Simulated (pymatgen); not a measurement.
# Replacing Co by Cu in YCo₄B: what the powder lines tell

YCo₄B, hexagonal, space group P6/mmm (No. 191), a = 5.020 Å and c = 6.893 Å. Kinematic patterns for neutrons of 1.594 Å, with 50 % of the Co atoms replaced at random by Cu. Each pattern is scaled to its strongest line.

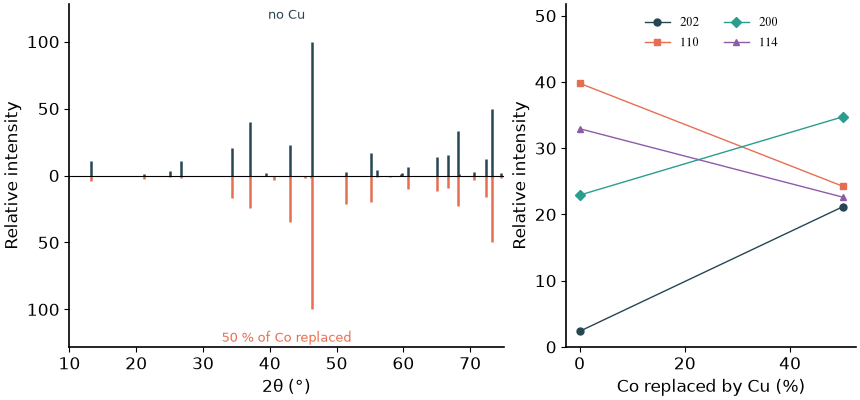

(202) at 51.38° changes most, from 2 % of the strongest line to 21 %. For neutrons Co has a scattering length of 2.5 fm and Cu one of 7.7 fm, so the site's average goes to 5.1 fm. The cell was kept fixed, so the lines stay where they are; in a real solid solution the lattice constants would change too and shift them.

Unless a measurement is named, the values are calculated.

Run times and hardware (pymatgen, neutron powder pattern, YCo4B): 2 runs, 2.9 s each, on 1 thread of Intel Xeon 6975P-C (Granite Rapids), shared host.
